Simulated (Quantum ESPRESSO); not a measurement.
# Hf (Hafnium): functionals and potentials for phonons, part 2 of 4

Aim: how far do the phonons of Hf (Hafnium) hang on the functional and the potentials?

Quantum ESPRESSO 7.5; DFT LDA, scalar-relativistic, plane waves, PseudoDojo norm-conserving pseudopotentials.

So far. Step 2 (A probe with smearing): No gap opens on this mesh, so smearing is kept; the start stands at -8.6 GPa. Step 4 (Self-consistent run for the response): The cell stands at -0.005 GPa, close enough for phonons.

## (5) Linear response at Γ

At q = 0 one unit cell holds all displacements; symmetry groups them into irreducible representations that are solved one by one. With smeared occupations no response to a homogeneous field can be asked.

ph.in

```
phonons
&INPUTPH
  prefix       = 'x'
  outdir       = './tmp'
  fildyn       = 'g.dyn'
  tr2_ph       = 1.0d-18
  alpha_mix(1) = 0.4
  nmix_ph      = 8
/
0.000000000000 0.000000000000 0.000000000000
```

The run is started by

```bash
> OMP_NUM_THREADS=1 mpirun -n 4 ph.x -nk 4 -in ph.in > ph.out
```

The log of the run:

```text
[banners, grids, parts of the stress and lines that vanish by symmetry left out]
[banner, memory and clock lines left out]
Program PHONON v.7.5

     ./tmp/x.save/

     IMPORTANT: XC functional enforced from input :
     Exchange-correlation= PW
                           (   1   4   0   0   0   0   0)
     Any further DFT definition will be discarded
     Please, verify this is what you really want

     G-vector sticks info

     Reading collected, re-writing distributed wavefunctions in ./tmp/

     Number and degeneracy of irreps per q-point
       N         xq(1)         xq(2)         xq(3)   N irreps
       1   0.000000000   0.000000000   0.000000000       4
        1   2   1   2

     Calculation of q =    0.0000000   0.0000000   0.0000000

     phonons

     bravais-lattice index     =            0
     lattice parameter (alat)  =       5.8722  a.u.
     unit-cell volume          =     277.7592 (a.u.)^3
     number of atoms/cell      =            2
     number of atomic types    =            1
     kinetic-energy cut-off    =      58.0000  Ry
     charge density cut-off    =     232.0000  Ry
     convergence threshold     =      1.0E-18
     beta                      =       0.4000
     number of iterations used =            8
     Exchange-correlation= PW
                           (   1   4   0   0   0   0   0)

     celldm(1)=    5.87218  celldm(2)=    0.00000  celldm(3)=    0.00000
     celldm(4)=    0.00000  celldm(5)=    0.00000  celldm(6)=    0.00000

     crystal axes: (cart. coord. in units of alat)
               a(1) = (  1.0000  0.0000  0.0000 )
               a(2) = ( -0.5000  0.8660  0.0000 )
               a(3) = (  0.0000  0.0000  1.5839 )

     reciprocal axes: (cart. coord. in units 2 pi/alat)
               b(1) = (  1.0000  0.5774 -0.0000 )
               b(2) = (  0.0000  1.1547  0.0000 )
               b(3) = (  0.0000 -0.0000  0.6313 )

     Atoms inside the unit cell:

     Cartesian axes

     site n.  atom      mass           positions (alat units)
        1  Hf    178.4900   tau(    1) = (   -0.00000    0.57735    0.39599  )
        2  Hf    178.4900   tau(    2) = (    0.50000    0.28868    1.18796  )

     Computing dynamical matrix for
                    q = (   0.0000000   0.0000000   0.0000000 )

     25 Sym.Ops. (with q -> -q+G )

     G cutoff =  202.6405  (  16611 G-vectors)     FFT grid: ( 30, 30, 48)

     number of k points=   135  Marzari-Vanderbilt smearing, width (Ry)=  0.0200

     PseudoPot. # 1 for Hf read from file:
     ./pseudo/Hf.upf
     Pseudo is Norm-conserving + core correction, Zval = 12.0
     Using radial grid of 1618 points,  8 beta functions with:
                l(1) =   0
                l(2) =   0
                l(3) =   1
                l(4) =   1
                l(5) =   2
                l(6) =   2
                l(7) =   3
                l(8) =   3

     Mode symmetry, D_6h(6/mmm) point group:

     Atomic displacements:
     There are    4 irreducible representations

     Representation     1      1 modes -  To be done

     Representation     2      2 modes -  To be done

     Representation     3      1 modes -  To be done

     Representation     4      2 modes -  To be done

     Alpha used in Ewald sum =   2.2000

     Representation #   1 mode #   1

     Self-consistent Calculation
      iter #   1   av.it.:   7.3
      thresh= 1.000E-02 alpha_mix =  0.400 |ddv_scf|^2 =  4.587E-04
      iter #   2   av.it.:   8.9
      thresh= 2.142E-03 alpha_mix =  0.400 |ddv_scf|^2 =  1.400E-04
      iter #   3   av.it.:   8.5
      thresh= 1.183E-03 alpha_mix =  0.400 |ddv_scf|^2 =  4.929E-08
      iter #   4   av.it.:  10.1
      thresh= 2.220E-05 alpha_mix =  0.400 |ddv_scf|^2 =  2.546E-09
      iter #   5   av.it.:   9.8
      thresh= 5.046E-06 alpha_mix =  0.400 |ddv_scf|^2 =  2.031E-10
      iter #   6   av.it.:  10.4
      thresh= 1.425E-06 alpha_mix =  0.400 |ddv_scf|^2 =  1.170E-12
      iter #   7   av.it.:  10.0
      thresh= 1.082E-07 alpha_mix =  0.400 |ddv_scf|^2 =  3.448E-14
      iter #   8   av.it.:  10.0
      thresh= 1.857E-08 alpha_mix =  0.400 |ddv_scf|^2 =  1.933E-15
      iter #   9   av.it.:  10.1
      thresh= 4.397E-09 alpha_mix =  0.400 |ddv_scf|^2 =  7.892E-19

     End of self-consistent calculation

     Convergence has been achieved

     Representation #   2 modes #   2   3

     Self-consistent Calculation
      iter #   1   av.it.:   6.5
      thresh= 1.000E-02 alpha_mix =  0.400 |ddv_scf|^2 =  2.161E-06
      iter #   2   av.it.:  10.0
      thresh= 1.470E-04 alpha_mix =  0.400 |ddv_scf|^2 =  2.182E-07
      iter #   3   av.it.:  10.6
      thresh= 4.671E-05 alpha_mix =  0.400 |ddv_scf|^2 =  2.240E-09
      iter #   4   av.it.:  11.4
      thresh= 4.733E-06 alpha_mix =  0.400 |ddv_scf|^2 =  1.037E-11
      iter #   5   av.it.:  10.9
      thresh= 3.221E-07 alpha_mix =  0.400 |ddv_scf|^2 =  2.203E-12
[...]
End of self-consistent calculation

     Convergence has been achieved

     Representation #   3 mode #   4

     Self-consistent Calculation
[...]
End of self-consistent calculation

     Convergence has been achieved

     Representation #   4 modes #   5   6

     Self-consistent Calculation
[...]
iter #   3   av.it.:  10.4
      thresh= 4.373E-05 alpha_mix =  0.400 |ddv_scf|^2 =  2.421E-09
      iter #   4   av.it.:  11.2
      thresh= 4.920E-06 alpha_mix =  0.400 |ddv_scf|^2 =  2.415E-11
      iter #   5   av.it.:  11.5
      thresh= 4.914E-07 alpha_mix =  0.400 |ddv_scf|^2 =  8.493E-13
      iter #   6   av.it.:  11.1
      thresh= 9.216E-08 alpha_mix =  0.400 |ddv_scf|^2 =  1.513E-13
      iter #   7   av.it.:  11.1
      thresh= 3.889E-08 alpha_mix =  0.400 |ddv_scf|^2 =  7.268E-16
      iter #   8   av.it.:  11.5
      thresh= 2.696E-09 alpha_mix =  0.400 |ddv_scf|^2 =  1.576E-17
      iter #   9   av.it.:  11.4
      thresh= 3.970E-10 alpha_mix =  0.400 |ddv_scf|^2 =  6.236E-19

     End of self-consistent calculation

     Convergence has been achieved

     Number of q in the star =    1
     List of q in the star:
          1   0.000000000   0.000000000   0.000000000

     Diagonalizing the dynamical matrix

     q = (    0.000000000   0.000000000   0.000000000 )

 **************************************************************************
     freq (    1) =       0.008266 [THz] =       0.275735 [cm-1]
     freq (    2) =       0.018370 [THz] =       0.612755 [cm-1]
     freq (    3) =       0.018370 [THz] =       0.612755 [cm-1]
     freq (    4) =       2.162245 [THz] =      72.124713 [cm-1]
     freq (    5) =       2.162245 [THz] =      72.124713 [cm-1]
     freq (    6) =       3.414090 [THz] =     113.881772 [cm-1]
 **************************************************************************

     Mode symmetry, D_6h(6/mmm) point group:

     freq (   1-   1) =          0.3  [cm-1]   --> A_2u            I
     freq (   2-   3) =          0.6  [cm-1]   --> E_1u            I
     freq (   4-   5) =         72.1  [cm-1]   --> E_2g            R
     freq (   6-   6) =        113.9  [cm-1]   --> B_1g
```

Run time: 7.1 min. Hardware: 4 MPI ranks of Intel Xeon at 2.70GHz, shared host; 28 min of CPU time.

Numbers from this step:

```yaml
largest_acoustic_frequency_at_the_zone_centre_before_the_sum_rule: 0.61 cm⁻¹
highest_optical_zone_centre_mode_no_lo_to_term: 113.9 cm⁻¹
lowest_optical_zone_centre_mode: 72.12 cm⁻¹
```

The acoustic modes at Γ come out as far as 0.6 cm⁻¹ from zero, where they should vanish, a small numerical error.

## (6) Modes with the sum rule

A rigid shift of the crystal must cost nothing, but grids and finite bases break this; the acoustic sum rule is imposed before the matrix is diagonalised again.

dynmat.in

```
&INPUT
  fildyn = 'g.dyn'
  asr    = 'crystal'
  fileig = 'dynmat.eig'
/
```

The run is started by

```bash
> dynmat.x -in dynmat.in > dynmat.out
```

The log of the run:

```text
[banner, memory and clock lines left out]
Program DYNMAT v.7.5

     Reading Dynamical Matrix from file g.dyn
     ...Force constants read
     ...epsilon and Z* not read (not found on file)
     Acoustic Sum Rule: || Z*(ASR) - Z*(orig)|| =    0.000000E+00
     Acoustic Sum Rule: ||dyn(ASR) - dyn(orig)||=    7.242251E-06
     A direction for q was not specified:TO-LO splitting will be absent

     Polarizability (A^3 units)
     multiply by 1.000000 for Clausius-Mossotti correction
         0.000000    0.000000    0.000000
         0.000000    0.000000    0.000000
         0.000000    0.000000    0.000000

     IR activities are in (D/A)^2/amu units

# mode   [cm-1]    [THz]      IR
    1     -0.00   -0.0000    0.0000
    2     -0.00   -0.0000    0.0000
    3      0.00    0.0000    0.0000
    4     72.12    2.1622    0.0000
    5     72.12    2.1622    0.0000
    6    113.88    3.4141    0.0000
```

The job ended after 0.82 s (1 thread).

Unit eigenvectors of the mass-weighted matrix after the sum rule; no LO-TO term. Modes at Γ:

| mode | frequency (cm⁻¹) | symmetry |
| --- | --- | --- |
| 1 | 0.0 | acoustic |
| 2 | 0.0 | acoustic |
| 3 | 0.0 | acoustic |
| 4 | 72.1 | E2g |
| 5 | 72.1 | E2g |
| 6 | 113.9 | B1g |

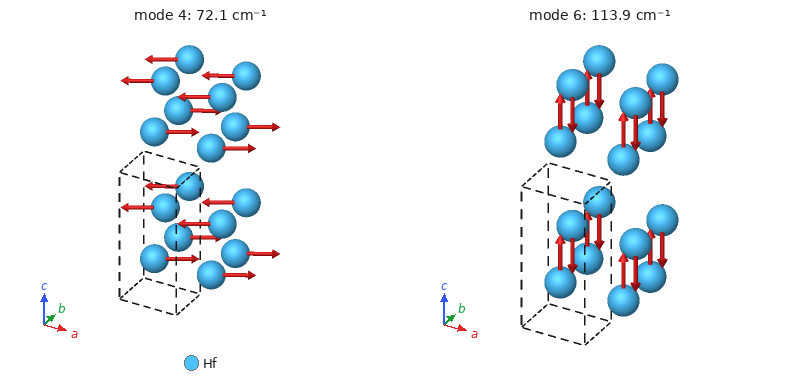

Displacement patterns of modes 4 and 6 at Γ; arrows are exaggerated. 2×2×2 cells are drawn.

The rule moves no optical mode by more than 0.1 cm⁻¹.

## (7) Relaxation, PBE, PseudoDojo NC

Each level has its own equilibrium cell, and frequencies belong to that cell.

The potential files change with the level, under the same file names as before.

This step: DFT PBE, scalar-relativistic, plane waves, PseudoDojo norm-conserving pseudopotentials (Quantum ESPRESSO 7.5).

relax.in

```
&CONTROL
  calculation   = 'vc-relax'
  prefix        = 'x'
  outdir        = './tmp'
  pseudo_dir    = './pseudo'
  tprnfor       = .true.
  tstress       = .true.
  forc_conv_thr = 2.0d-05
  etot_conv_thr = 1.0d-07
  nstep         = 40
/
&SYSTEM
  ibrav       = 0
  nat         = 2
  ntyp        = 1
  ecutwfc     = 70
  occupations = 'smearing'
  smearing    = 'mv'
  degauss     = 0.02
/
&ELECTRONS
  conv_thr         = 1.0d-11
  mixing_beta      = 0.7
  electron_maxstep = 100
/
&IONS
/
&CELL
  press_conv_thr = 0.2
/
ATOMIC_SPECIES
 Hf    178.4900  Hf.upf
CELL_PARAMETERS angstrom
     3.107421206    0.000000000    0.000000000
    -1.553710603    2.691105705    0.000000000
     0.000000000    0.000000000    4.921992016
ATOMIC_POSITIONS crystal
 Hf     0.333333333   0.666666667   0.250000000
 Hf     0.666666667   0.333333333   0.750000000
K_POINTS automatic
 15 15 8 0 0 0
```

The run is started by

```bash
> OMP_NUM_THREADS=1 mpirun -n 4 pw.x -nk 4 -in relax.in > relax.out
```

The log of the run:

```text
[banners, grids, parts of the stress and lines that vanish by symmetry left out]
[banner, memory and clock lines left out]
Program PWSCF v.7.5

[...]
kinetic-energy cutoff     =      70.0000  Ry
     charge density cutoff     =     280.0000  Ry
     scf convergence threshold =      1.0E-11
[...]
energy convergence thresh.=      1.0E-07
     force convergence thresh. =      2.0E-05
     press convergence thresh. =      2.0E-01
     Exchange-correlation= PBE
                           (   1   4   3   4   0   0   0)
[...]
24 Sym. Ops., with inversion, found (12 have fractional translation)
[...]
number of k points=   135  Marzari-Vanderbilt smearing, width (Ry)=  0.0200
[...]
c_bands:  1 eigenvalues not converged
[...]
End of self-consistent calculation
[...]
the Fermi energy is    16.0677 ev
[...]
24 Sym. Ops., with inversion, found (12 have fractional translation)
[...]
number of k points=   135  Marzari-Vanderbilt smearing, width (Ry)=  0.0200
[...]
c_bands:  1 eigenvalues not converged
     c_bands:  1 eigenvalues not converged
     c_bands:  1 eigenvalues not converged
     c_bands:  1 eigenvalues not converged
     c_bands:  1 eigenvalues not converged
[...]
End of self-consistent calculation
[...]
the Fermi energy is    14.5043 ev
!    total energy              =    -225.65586968 Ry
[...]
convergence has been achieved in   9 iterations
[...]
atom    1 type  1   force =    -0.00000000   -0.00000000   -0.00000000
     atom    2 type  1   force =     0.00000000    0.00000000    0.00000000
     Total force =     0.000000     Total SCF correction =     0.000000
[...]
total   stress  (Ry/bohr**3)                   (kbar)     P=       -0.02
[...]
XML data file, charge density, pseudopotentials, collected wavefunctions
```

Elapsed: 4.3 min, on 4 MPI ranks; 17 min of CPU time.

Relaxation path:

| step | energy less that of the first step (eV) | largest force (eV/Å) | pressure (GPa) | volume (Å³) |
| --- | --- | --- | --- | --- |
| 1 | 0.0000 | 0.0000 | 11.51 | 41.16 |
| 2 | -0.1147 | 0.0000 | 3.74 | 43.62 |
| 3 | -0.1310 | 0.0000 | 0.36 | 44.92 |
| 4 | -0.1312 | 0.0000 | 0.01 | 45.06 |
| 5 | -0.1312 | 0.0000 | -0.01 | 45.07 |
| 6 | -0.1312 | 0.0000 | -0.02 | 45.07 |
| 7 | -0.1312 | 0.0000 | -0.01 | 45.07 |
| 8 | -0.1312 | 0.0000 | 0.00 | 45.07 |
| 9 | -0.1316 | 0.0000 | 0.00 | 45.07 |

| conventional cell, symmetrised | before | after | change |
| --- | --- | --- | --- |
| a (Å) | 3.107 | 3.205 | +3.1 % |
| b (Å) | 3.107 | 3.205 | +3.1 % |
| c (Å) | 4.922 | 5.067 | +2.9 % |
| volume (Å³/atom) | 20.58 | 22.53 | +9.5 % |

Final coordinates:

```
Hf
1.0
     3.20474    0.00000    0.00000
    -1.60237    2.77539    0.00000
     0.00000    0.00000    5.06698
Hf
2
Direct
  0.33333 0.66667 0.25000
  0.66667 0.33333 0.75000
```

Numbers from this step:

| Quantity | Value |
| --- | --- |
| volume per atom | 22.53 Å³ |
| pressure | -0.002333 GPa |

The volume changes by +9.5 % from the cell with which this run began.

## (8) Ground state, PBE, PseudoDojo NC

scf.in

```
&CONTROL
  calculation = 'scf'
  prefix      = 'x'
  outdir      = './tmp'
  pseudo_dir  = './pseudo'
  tprnfor     = .true.
  tstress     = .true.
/
&SYSTEM
  ibrav       = 0
  nat         = 2
  ntyp        = 1
  ecutwfc     = 58.0
  occupations = 'smearing'
  smearing    = 'mv'
  degauss     = 0.02
/
&ELECTRONS
  conv_thr         = 1.0d-12
  mixing_beta      = 0.7
  electron_maxstep = 100
/
ATOMIC_SPECIES
 Hf    178.4900  Hf.upf
CELL_PARAMETERS angstrom
     3.204744099    0.000000000    0.000000000
    -1.602372050    2.775389803    0.000000000
     0.000000000    0.000000000    5.066977164
ATOMIC_POSITIONS crystal
 Hf     0.333333333   0.666666667   0.250000000
 Hf     0.666666667   0.333333333   0.750000000
K_POINTS automatic
 15 15 8 0 0 0
```

The run is started by

```bash
> OMP_NUM_THREADS=1 mpirun -n 4 pw.x -nk 4 -in scf.in > scf.out
```

The log of the run:

```text
[banners, grids, parts of the stress and lines that vanish by symmetry left out]
[banner, memory and clock lines left out]
Program PWSCF v.7.5

[...]
kinetic-energy cutoff     =      58.0000  Ry
     charge density cutoff     =     232.0000  Ry
     scf convergence threshold =      1.0E-12
[...]
Exchange-correlation= PBE
                           (   1   4   3   4   0   0   0)
[...]
24 Sym. Ops., with inversion, found (12 have fractional translation)
[...]
number of k points=   135  Marzari-Vanderbilt smearing, width (Ry)=  0.0200
[...]
End of self-consistent calculation
[...]
the Fermi energy is    14.5043 ev
!    total energy              =    -225.65580267 Ry
[...]
convergence has been achieved in   9 iterations
[...]
atom    1 type  1   force =     0.00000000   -0.00000000    0.00000000
     atom    2 type  1   force =     0.00000000    0.00000000    0.00000000
     Total force =     0.000000     Total SCF correction =     0.000000
[...]
total   stress  (Ry/bohr**3)                   (kbar)     P=       -0.04
[...]
XML data file, charge density, pseudopotentials, collected wavefunctions
```

The job ended after 35 s (4 MPI ranks).

Numbers from this step:

```
pressure : -0.004 GPa
```

## (9) Linear response at Γ, PBE, PseudoDojo NC

It starts from a fresh copy of the ground state of step 8.

ph.in is that of step 5.

The run is started by

```bash
> OMP_NUM_THREADS=1 mpirun -n 4 ph.x -nk 4 -in ph.in > ph.out
```

The log of the run:

```text
[banners, grids, parts of the stress and lines that vanish by symmetry left out]
[banner, memory and clock lines left out]
Program PHONON v.7.5

[...]
Exchange-correlation= PBE
                           (   1   4   3   4   0   0   0)
[...]
kinetic-energy cut-off    =      58.0000  Ry
     charge density cut-off    =     232.0000  Ry
     convergence threshold     =      1.0E-18
[...]
Exchange-correlation= PBE
                           (   1   4   3   4   0   0   0)
[...]
q = (   0.0000000   0.0000000   0.0000000 )
     25 Sym.Ops. (with q -> -q+G )
     G cutoff =  215.5325  (  18125 G-vectors)     FFT grid: ( 30, 30, 48)
     number of k points=   135  Marzari-Vanderbilt smearing, width (Ry)=  0.0200
[...]
Mode symmetry, D_6h(6/mmm) point group:
[...]
Representation #   1 mode #   1
[...]
End of self-consistent calculation
     Convergence has been achieved
     Representation #   2 modes #   2   3
[...]
End of self-consistent calculation
     Convergence has been achieved
     Representation #   3 mode #   4
[...]
End of self-consistent calculation
     Convergence has been achieved
     Representation #   4 modes #   5   6
[...]
End of self-consistent calculation
     Convergence has been achieved
[...]
q = (    0.000000000   0.000000000   0.000000000 )
[...]
freq (    1) =       0.015223 [THz] =       0.507801 [cm-1]
     freq (    2) =       0.015223 [THz] =       0.507801 [cm-1]
     freq (    3) =       0.016717 [THz] =       0.557625 [cm-1]
     freq (    4) =       2.426910 [THz] =      80.953011 [cm-1]
     freq (    5) =       2.426910 [THz] =      80.953011 [cm-1]
     freq (    6) =       2.976896 [THz] =      99.298570 [cm-1]
[...]
Mode symmetry, D_6h(6/mmm) point group:
     freq (   1-   1) =          0.5  [cm-1]   --> A_2u            I
     freq (   2-   3) =          0.5  [cm-1]   --> E_1u            I
     freq (   4-   5) =         81.0  [cm-1]   --> E_2g            R
     freq (   6-   6) =         99.3  [cm-1]   --> B_1g
```

Elapsed: 7.6 min, on 4 MPI ranks; 31 min of CPU time.

Numbers from this step:

```
largest acoustic frequency at the zone centre before the sum rule : 0.56 cm⁻¹
highest optical zone-centre mode (no LO-TO term)                  : 99.3 cm⁻¹
lowest optical zone-centre mode                                   : 80.95 cm⁻¹
```

The acoustic modes at Γ come out as far as 0.6 cm⁻¹ from zero, where they should vanish, a small numerical error.

## (10) Zone-centre analysis, PBE, PseudoDojo NC

dynmat.in is that of step 6.

The run is started by

```bash
> dynmat.x -in dynmat.in > dynmat.out
```

The log of the run:

```text
[banner, memory and clock lines left out]
Program DYNMAT v.7.5

     Reading Dynamical Matrix from file g.dyn
     ...Force constants read
     ...epsilon and Z* not read (not found on file)
     Acoustic Sum Rule: || Z*(ASR) - Z*(orig)|| =    0.000000E+00
     Acoustic Sum Rule: ||dyn(ASR) - dyn(orig)||=    6.469992E-06
     A direction for q was not specified:TO-LO splitting will be absent

     Polarizability (A^3 units)
     multiply by 1.000000 for Clausius-Mossotti correction
         0.000000    0.000000    0.000000
         0.000000    0.000000    0.000000
         0.000000    0.000000    0.000000

     IR activities are in (D/A)^2/amu units

# mode   [cm-1]    [THz]      IR
    1     -0.00   -0.0000    0.0000
    2      0.00    0.0000    0.0000
    3      0.00    0.0000    0.0000
    4     80.95    2.4269    0.0000
    5     80.95    2.4269    0.0000
    6     99.30    2.9769    0.0000
```

The job ended after 0.73 s (1 thread).

Unit eigenvectors of the mass-weighted matrix after the sum rule; no LO-TO term. Modes at Γ:

| mode | frequency (cm⁻¹) | symmetry |
| --- | --- | --- |
| 1 | 0.0 | acoustic |
| 2 | 0.0 | acoustic |
| 3 | 0.0 | acoustic |
| 4 | 81.0 | E2g |
| 5 | 81.0 | E2g |
| 6 | 99.3 | B1g |

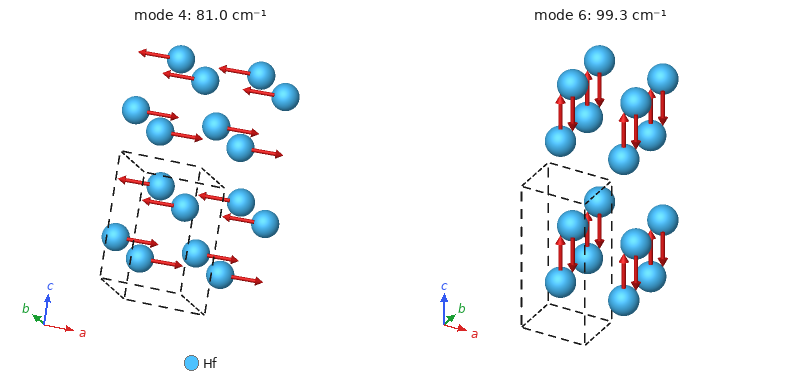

Displacement patterns of modes 4 and 6 at Γ; arrows are exaggerated. 2×2×2 cells are drawn.

With PBE and PseudoDojo NC the highest optical mode lies at 99 cm⁻¹, -12.8 % from the first level, in a cell 9.5 % larger.

[end of part 2 of 4]

[Host names and launcher messages were left out of these logs when they were recorded.]

[Logs are printed without paths, hosts, clocks, repeated set-up lines and the standing remarks that a program may print on its own settings, such as how far it seeks lower states.]

[Hosts, paths, dates, database ids (printed as entryN), source tags and the programs' standing remarks are cut or masked in the printed files.]
